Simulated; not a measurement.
GaSi2H7S: molecular dynamics (part 1 of 2)

System: GaSi2H7S.
Method: RKS r2SCAN/6-31G*.

The geometry comes from this level: PBE0-D4/def2-TZVP.

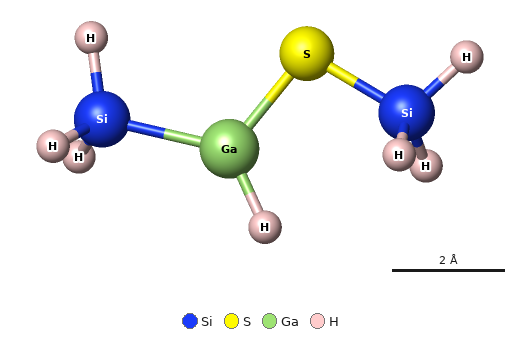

**Figure 1.** The starting structure (ball-and-stick view, seen at a tilt). Sticks mark near contacts.

**Input file**
```yaml
crystal:
  periodic: [false, false, false]
  atoms:
    - {symbol: Si, position_ang: [0.274349, 2.442385, -1.242150]}
    - {symbol: S, position_ang: [-1.095362, 1.088969, -0.313400]}
    - {symbol: Ga, position_ang: [0.315442, -0.537142, 0.189913]}
    - {symbol: Si, position_ang: [-0.620176, -2.443081, 1.315701]}
    - {symbol: H, position_ang: [-0.504513, 3.635481, -1.658954]}
    - {symbol: H, position_ang: [1.340733, 2.859430, -0.296394]}
    - {symbol: H, position_ang: [0.908216, 1.828963, -2.436834]}
    - {symbol: H, position_ang: [1.806509, -0.292819, -0.236208]}
    - {symbol: H, position_ang: [0.048724, -2.631585, 2.632770]}
    - {symbol: H, position_ang: [-0.393746, -3.672603, 0.506758]}
    - {symbol: H, position_ang: [-2.080176, -2.278007, 1.538797]}
basis:
  gaussian: {orbitals: "6-31G*"}
hamiltonian: {xc: {name: r2SCAN}}
md: {timestep: 0.5 fs, n_steps: 50, ensemble: nvt_nose_hoover, temperature: 700, initial_velocities: maxwell_boltzmann, seed: 935}
```

Command:
```bash
dft run in.yaml --threads 4 --pin off --events-out ev --progress --plain --max-ram 10444MiB
```

**Output**
```
Functional definition: r2SCAN
  name "r2SCAN"
  cite "Furness, Kaplan, Ning, Perdew & Sun, J. Phys. Chem. Lett. 11, 8208 (2020) doi:10.1021/acs.jpclett.0c02405"
  cite "Furness, Kaplan, Ning, Perdew & Sun, J. Phys. Chem. Lett. 11, 9248 (2020) doi:10.1021/acs.jpclett.0c03077"
  parent r2scan
  parameter k0 = 0.174
  parameter k1 = 0.065
  parameter a1 = 4.9479
  exchange = r2scan_x(k0 = k0, k1 = k1, a1 = a1)
  correlation = r2scan_c
1330 factors; their error is unknown
mean field evaluation 1: about -79070.8779 eV, gradient 2.8e1 eV
mean field evaluation 2: about -79068.7784 eV, gradient 4.5e1 eV
mean field evaluation 4: about -79072.4950 eV, gradient 2.2e0 eV
mean field evaluation 8: about -79072.5047 eV, gradient 3.3e-2 eV
mean field evaluation 16: about -79072.4210 eV, gradient 1.2e-5 eV
mean field -79072.42097759 eV, -2905.8578737143 hartree, gradient 1.2e-5 eV, S^2 0.000000; 0 other end points of the search recorded, 0 dependent functions left out
the calculation of the forces begins
reference -79072.42099291 eV, -2905.8578742774 hartree; 41, 41 occupied and 65, 65 virtual orbitals, 1330 factors
md step     0: t =     0.00 fs  T =   700.0 K  F+E_penalty+E_count = -79072.42097759 eV  E_kin = 0.814338 eV  conserved = -79071.60663959 eV  (28 SCF iters)
these checks for a lower state are left out or cut short: starts, cluster_reference, orbital_swaps, neighbouring_geometries, increment
1330 factors; their error is unknown
mean field -79072.40476060 eV, -2905.8572777511 hartree, gradient 1.2e-5 eV, S^2 0.000000; 0 other end points of the search recorded, 0 dependent functions left out
the calculation of the forces begins
reference -79072.40477591 eV, -2905.8572783136 hartree; 41, 41 occupied and 65, 65 virtual orbitals, 1330 factors
md step     1: t =     0.50 fs  T =   686.2 K  F+E_penalty+E_count = -79072.40476060 eV  E_kin = 0.798281 eV  conserved = -79071.60647924 eV  (30 SCF iters)
[... from here on the SCF iterations and repeated set-up lines of each step are left out, up to the last step ...]
md step     2: t =     1.00 fs  T =   649.7 K  F+E_penalty+E_count = -79072.36191072 eV  E_kin = 0.755880 eV  conserved = -79071.60603200 eV  (29 SCF iters)
md step     3: t =     1.50 fs  T =   596.7 K  F+E_penalty+E_count = -79072.29953935 eV  E_kin = 0.694182 eV  conserved = -79071.60536214 eV  (30 SCF iters)
md step     4: t =     2.00 fs  T =   536.1 K  F+E_penalty+E_count = -79072.22821691 eV  E_kin = 0.623637 eV  conserved = -79071.60459277 eV  (29 SCF iters)
md step     5: t =     2.50 fs  T =   478.1 K  F+E_penalty+E_count = -79072.16001371 eV  E_kin = 0.556150 eV  conserved = -79071.60389085 eV  (29 SCF iters)
md step     6: t =     3.00 fs  T =   432.0 K  F+E_penalty+E_count = -79072.10591244 eV  E_kin = 0.502539 eV  conserved = -79071.60342106 eV  (29 SCF iters)
md step     7: t =     3.50 fs  T =   404.1 K  F+E_penalty+E_count = -79072.07327081 eV  E_kin = 0.470058 eV  conserved = -79071.60328909 eV  (29 SCF iters)
md step     8: t =     4.00 fs  T =   396.1 K  F+E_penalty+E_count = -79072.06420717 eV  E_kin = 0.460824 eV  conserved = -79071.60349742 eV  (30 SCF iters)
md step     9: t =     4.50 fs  T =   405.5 K  F+E_penalty+E_count = -79072.07554329 eV  E_kin = 0.471757 eV  conserved = -79071.60394777 eV  (30 SCF iters)
md step    10: t =     5.00 fs  T =   426.3 K  F+E_penalty+E_count = -79072.10025940 eV  E_kin = 0.495988 eV  conserved = -79071.60449214 eV  (30 SCF iters)
md step    11: t =     5.50 fs  T =   451.3 K  F+E_penalty+E_count = -79072.12974507 eV  E_kin = 0.525046 eV  conserved = -79071.60499176 eV  (30 SCF iters)
md step    12: t =     6.00 fs  T =   473.6 K  F+E_penalty+E_count = -79072.15593842 eV  E_kin = 0.550957 eV  conserved = -79071.60536051 eV  (30 SCF iters)
md step    13: t =     6.50 fs  T =   487.9 K  F+E_penalty+E_count = -79072.17271632 eV  E_kin = 0.567620 eV  conserved = -79071.60557346 eV  (29 SCF iters)
md step    14: t =     7.00 fs  T =   491.1 K  F+E_penalty+E_count = -79072.17639124 eV  E_kin = 0.571333 eV  conserved = -79071.60564510 eV  (30 SCF iters)
md step    15: t =     7.50 fs  T =   481.9 K  F+E_penalty+E_count = -79072.16556237 eV  E_kin = 0.560658 eV  conserved = -79071.60560802 eV  (30 SCF iters)
md step    16: t =     8.00 fs  T =   460.8 K  F+E_penalty+E_count = -79072.14068141 eV  E_kin = 0.536017 eV  conserved = -79071.60548955 eV  (30 SCF iters)
md step    17: t =     8.50 fs  T =   429.2 K  F+E_penalty+E_count = -79072.10365156 eV  E_kin = 0.499298 eV  conserved = -79071.60530237 eV  (30 SCF iters)
md step    18: t =     9.00 fs  T =   389.9 K  F+E_penalty+E_count = -79072.05760916 eV  E_kin = 0.453634 eV  conserved = -79071.60504787 eV  (29 SCF iters)
md step    19: t =     9.50 fs  T =   346.7 K  F+E_penalty+E_count = -79072.00685346 eV  E_kin = 0.403318 eV  conserved = -79071.60472776 eV  (30 SCF iters)
md step    20: t =    10.00 fs  T =   304.0 K  F+E_penalty+E_count = -79071.95673756 eV  E_kin = 0.353683 eV  conserved = -79071.60436327 eV  (30 SCF iters)
md step    21: t =    10.50 fs  T =   267.1 K  F+E_penalty+E_count = -79071.91327458 eV  E_kin = 0.310691 eV  conserved = -79071.60400316 eV  (31 SCF iters)
md step    22: t =    11.00 fs  T =   240.8 K  F+E_penalty+E_count = -79071.88232443 eV  E_kin = 0.280131 eV  conserved = -79071.60372116 eV  (30 SCF iters)
md step    23: t =    11.50 fs  T =   229.1 K  F+E_penalty+E_count = -79071.86842706 eV  E_kin = 0.266467 eV  conserved = -79071.60359648 eV  (30 SCF iters)
md step    24: t =    12.00 fs  T =   233.5 K  F+E_penalty+E_count = -79071.87360187 eV  E_kin = 0.271677 eV  conserved = -79071.60367869 eV  (31 SCF iters)
md step    25: t =    12.50 fs  T =   253.2 K  F+E_penalty+E_count = -79071.89659260 eV  E_kin = 0.294509 eV  conserved = -79071.60396869 eV  (30 SCF iters)
md step    26: t =    13.00 fs  T =   284.1 K  F+E_penalty+E_count = -79071.93287285 eV  E_kin = 0.330499 eV  conserved = -79071.60441540 eV  (30 SCF iters)
md step    27: t =    13.50 fs  T =   320.4 K  F+E_penalty+E_count = -79071.97543789 eV  E_kin = 0.372728 eV  conserved = -79071.60493694 eV  (31 SCF iters)
md step    28: t =    14.00 fs  T =   355.1 K  F+E_penalty+E_count = -79072.01610694 eV  E_kin = 0.413114 eV  conserved = -79071.60543889 eV  (31 SCF iters)
md step    29: t =    14.50 fs  T =   381.6 K  F+E_penalty+E_count = -79072.04702022 eV  E_kin = 0.443884 eV  conserved = -79071.60583043 eV  (30 SCF iters)
md step    30: t =    15.00 fs  T =   394.6 K  F+E_penalty+E_count = -79072.06209446 eV  E_kin = 0.459029 eV  conserved = -79071.60603299 eV  (30 SCF iters)
md step    31: t =    15.50 fs  T =   391.6 K  F+E_penalty+E_count = -79072.05828419 eV  E_kin = 0.455552 eV  conserved = -79071.60598585 eV  (29 SCF iters)
md step    32: t =    16.00 fs  T =   373.4 K  F+E_penalty+E_count = -79072.03647686 eV  E_kin = 0.434347 eV  conserved = -79071.60567302 eV  (30 SCF iters)
md step    33: t =    16.50 fs  T =   344.2 K  F+E_penalty+E_count = -79072.00169158 eV  E_kin = 0.400374 eV  conserved = -79071.60514124 eV  (29 SCF iters)
md step    34: t =    17.00 fs  T =   311.1 K  F+E_penalty+E_count = -79071.96229205 eV  E_kin = 0.361875 eV  conserved = -79071.60450707 eV  (30 SCF iters)
md step    35: t =    17.50 fs  T =   282.4 K  F+E_penalty+E_count = -79071.92812577 eV  E_kin = 0.328526 eV  conserved = -79071.60394082 eV  (31 SCF iters)
md step    36: t =    18.00 fs  T =   265.5 K  F+E_penalty+E_count = -79071.90792337 eV  E_kin = 0.308901 eV  conserved = -79071.60360468 eV  (31 SCF iters)
md step    37: t =    18.50 fs  T =   264.8 K  F+E_penalty+E_count = -79071.90682552 eV  E_kin = 0.308063 eV  conserved = -79071.60358828 eV  (31 SCF iters)
md step    38: t =    19.00 fs  T =   280.4 K  F+E_penalty+E_count = -79071.92501574 eV  E_kin = 0.326230 eV  conserved = -79071.60387217 eV  (28 SCF iters)
md step    39: t =    19.50 fs  T =   308.6 K  F+E_penalty+E_count = -79071.95800275 eV  E_kin = 0.359039 eV  conserved = -79071.60434187 eV  (30 SCF iters)
md step    40: t =    20.00 fs  T =   343.1 K  F+E_penalty+E_count = -79071.99832535 eV  E_kin = 0.399190 eV  conserved = -79071.60484774 eV  (30 SCF iters)
md step    41: t =    20.50 fs  T =   377.1 K  F+E_penalty+E_count = -79072.03782699 eV  E_kin = 0.438652 eV  conserved = -79071.60526694 eV  (29 SCF iters)
md step    42: t =    21.00 fs  T =   404.5 K  F+E_penalty+E_count = -79072.06958812 eV  E_kin = 0.470572 eV  conserved = -79071.60553189 eV  (30 SCF iters)
md step    43: t =    21.50 fs  T =   421.5 K  F+E_penalty+E_count = -79072.08903326 eV  E_kin = 0.490373 eV  conserved = -79071.60563358 eV  (30 SCF iters)
md step    44: t =    22.00 fs  T =   426.4 K  F+E_penalty+E_count = -79072.09417870 eV  E_kin = 0.496034 eV  conserved = -79071.60559819 eV  (29 SCF iters)
md step    45: t =    22.50 fs  T =   419.3 K  F+E_penalty+E_count = -79072.08530782 eV  E_kin = 0.487790 eV  conserved = -79071.60546051 eV  (30 SCF iters)
md step    46: t =    23.00 fs  T =   402.0 K  F+E_penalty+E_count = -79072.06446268 eV  E_kin = 0.467642 eV  conserved = -79071.60524884 eV  (30 SCF iters)
md step    47: t =    23.50 fs  T =   377.3 K  F+E_penalty+E_count = -79072.03501448 eV  E_kin = 0.438936 eV  conserved = -79071.60497778 eV  (30 SCF iters)
md step    48: t =    24.00 fs  T =   349.1 K  F+E_penalty+E_count = -79072.00139926 eV  E_kin = 0.406091 eV  conserved = -79071.60465552 eV  (31 SCF iters)
md step    49: t =    24.50 fs  T =   321.8 K  F+E_penalty+E_count = -79071.96892388 eV  E_kin = 0.374398 eV  conserved = -79071.60429844 eV  (31 SCF iters)
these checks for a lower state are left out or cut short: starts, cluster_reference, orbital_swaps, neighbouring_geometries, increment
1330 factors; their error is unknown
mean field -79071.94342452 eV, -2905.8403239630 hartree, gradient 1.4e-5 eV, S^2 0.000000; 0 other end points of the search recorded, 0 dependent functions left out
the calculation of the forces begins
reference -79071.94343955 eV, -2905.8403245150 hartree; 41, 41 occupied and 65, 65 virtual orbitals, 1330 factors
1330 factors; their error is unknown
mean field evaluation 416: about -79071.9434 eV, gradient 1.0e-1 eV
mean field -79071.94342452 eV, -2905.8403239630 hartree, gradient 1.4e-5 eV, S^2 0.000000; 1 other end points of the search recorded, 0 dependent functions left out
the calculation of the forces begins
reference -79071.94343955 eV, -2905.8403245150 hartree; 41, 41 occupied and 65, 65 virtual orbitals, 1330 factors
md step    50: t =    25.00 fs  T =   300.6 K  F+E_penalty+E_count = -79071.94342452 eV  E_kin = 0.349653 eV  conserved = -79071.60394818 eV  (29 SCF iters)
```

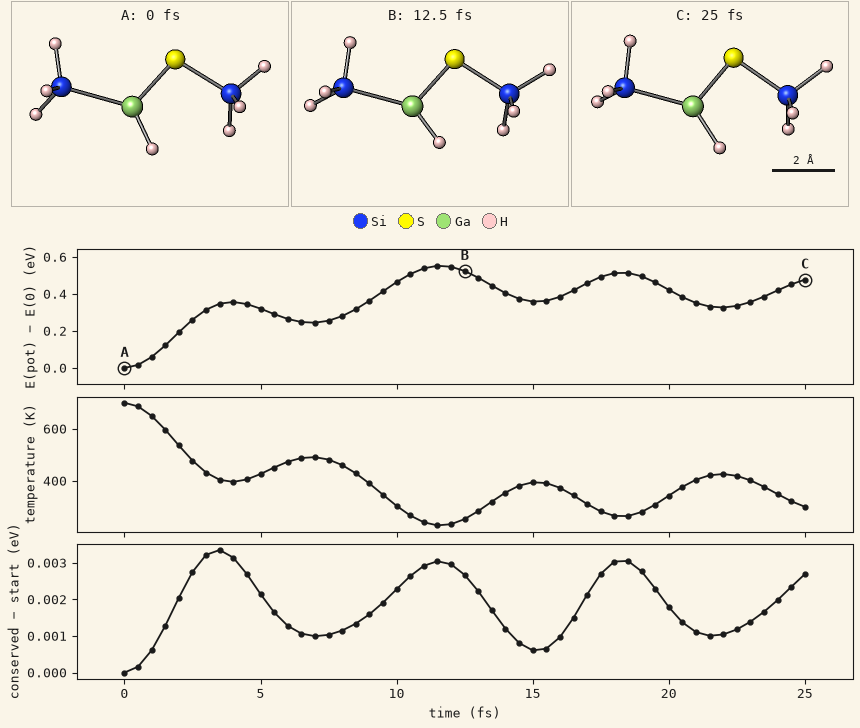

**Figure 2.** Frames of the molecular dynamics (ball-and-stick, seen at a tilt) above the curves, on which the letters mark them. The trajectory kept here has 51 frames over 25 fs. The temperature starts at 700 K, ranges from 229 to 700 K and averages 344 K over the second half. The potential energy ends 0.478 eV above its first value. The conserved quantity stays within 0.0034 eV. After an unweighted best fit of the last frame on the first, the root-mean-square displacement is 0.23 Å, and H11 has moved furthest (0.39 Å).

```
Total energy: -79071.94343955 eV, -2905.8403245150 hartree
Atom 0 at     0.299722     2.326558    -1.220685 Å, force    -1.797668     1.110529    -2.049854 eV/Å
Atom 1 at    -1.162687     1.046433    -0.294556 Å, force     0.172902     0.083720    -0.001063 eV/Å
Atom 2 at     0.328557    -0.509523     0.214460 Å, force     1.240833     0.747549    -0.907346 eV/Å
Atom 3 at    -0.589270    -2.369225     1.223966 Å, force    -1.733387    -0.331200     0.159435 eV/Å
Atom 4 at    -0.411827     3.739231    -1.508910 Å, force     0.705706    -1.454912     0.296513 eV/Å
Atom 5 at     1.420495     2.562674    -0.386460 Å, force     1.150686     0.214991     0.850699 eV/Å
Atom 6 at     0.753636     1.768215    -2.588183 Å, force    -0.218131     0.301580     0.847000 eV/Å
Atom 7 at     1.828913    -0.052815    -0.289646 Å, force    -0.752017    -0.336999     0.352978 eV/Å
Atom 8 at     0.045389    -2.620393     2.532500 Å, force     0.290289    -0.455713     0.072693 eV/Å
Atom 9 at    -0.902568    -3.578439     0.320061 Å, force     0.420095     0.575611     0.622810 eV/Å
Atom 10 at    -1.942181    -1.757694     1.631231 Å, force     0.520693    -0.455156    -0.243866 eV/Å
Dipole moment:     0.304518    -0.281595     0.088589 e Å
```

**Trajectory as extended XYZ (Å, eV, eV/Å), 19 of the 51 frames kept, from step=0 to step=50**
```
11
Properties=species:S:1:pos:R:3:forces:R:3 step=0 time_fs=0.0 energy=-79072.42098 temperature=700.0
Si    0.2743    2.4424   -1.2422    0.0662   0.0702  -0.0473
S    -1.0954    1.0890   -0.3134   -0.1507  -0.0819   0.0713
Ga    0.3154   -0.5371    0.1899    0.0195  -0.1249   0.0572
Si   -0.6202   -2.4431    1.3157    0.0340   0.1047  -0.0581
H    -0.5045    3.6355   -1.6590   -0.0111   0.0484  -0.0213
H     1.3407    2.8594   -0.2964    0.0451   0.0367   0.0188
H     0.9082    1.8290   -2.4368    0.0309   0.0014  -0.0538
H     1.8065   -0.2928   -0.2362   -0.0103   0.0173  -0.0058
H     0.0487   -2.6316    2.6328    0.0169  -0.0180   0.0433
H    -0.3937   -3.6726    0.5068    0.0051  -0.0477  -0.0168
H    -2.0802   -2.2780    1.5388   -0.0456  -0.0062   0.0124
11
Properties=species:S:1:pos:R:3:forces:R:3 step=3 time_fs=1.5 energy=-79072.29954 temperature=596.7
Si    0.2700    2.4366   -1.2420    1.2949  -0.5347   1.3291
S    -1.0954    1.0866   -0.3140   -0.3213  -0.0783   0.1426
Ga    0.3142   -0.5362    0.1928    0.7310   0.0640  -0.2378
Si   -0.6167   -2.4375    1.3073    0.4184   0.3286   0.4047
H    -0.4418    3.5999   -1.6459   -0.7198   1.1140  -0.3573
H     1.3955    2.8375   -0.2659   -0.6392  -0.1737  -0.5613
H     0.8781    1.8095   -2.4035    0.3077  -0.2357  -0.5693
H     1.8384   -0.2385   -0.2760   -0.5858  -0.1458   0.2079
H     0.0562   -2.6575    2.6292   -0.0858   0.0873  -0.0911
H    -0.4368   -3.6718    0.5479    0.0769  -0.4586  -0.3893
H    -2.0481   -2.2136    1.5158   -0.4769   0.0328   0.1217
11
Properties=species:S:1:pos:R:3:forces:R:3 step=6 time_fs=3.0 energy=-79072.10591 temperature=432.0
Si    0.2665    2.4303   -1.2409    2.0369  -0.9863   2.0906
S    -1.0957    1.0842   -0.3146   -0.4850  -0.0710   0.2132
Ga    0.3131   -0.5353    0.1956    1.2177   0.2345  -0.4841
Si   -0.6129   -2.4316    1.2991    0.5969   0.3701   0.7058
H    -0.3940    3.5876   -1.6403   -1.1240   1.7874  -0.5626
H     1.4369    2.8121   -0.2470   -1.0269  -0.2543  -0.8672
H     0.8544    1.7852   -2.3821    0.4639  -0.3697  -0.8735
H     1.8581   -0.1872   -0.3114   -0.9315  -0.2886   0.3677
H     0.0619   -2.6816    2.6237   -0.1620   0.1857  -0.1802
H    -0.4783   -3.6805    0.5808    0.0893  -0.6607  -0.6029
H    -2.0259   -2.1485    1.4954   -0.6752   0.0529   0.1931
```

The run behind this (11 atoms in its input) took 2.1 min of wall time on 4 threads of Arm Neoverse V2. The host was shared with other jobs. The program was a development build.
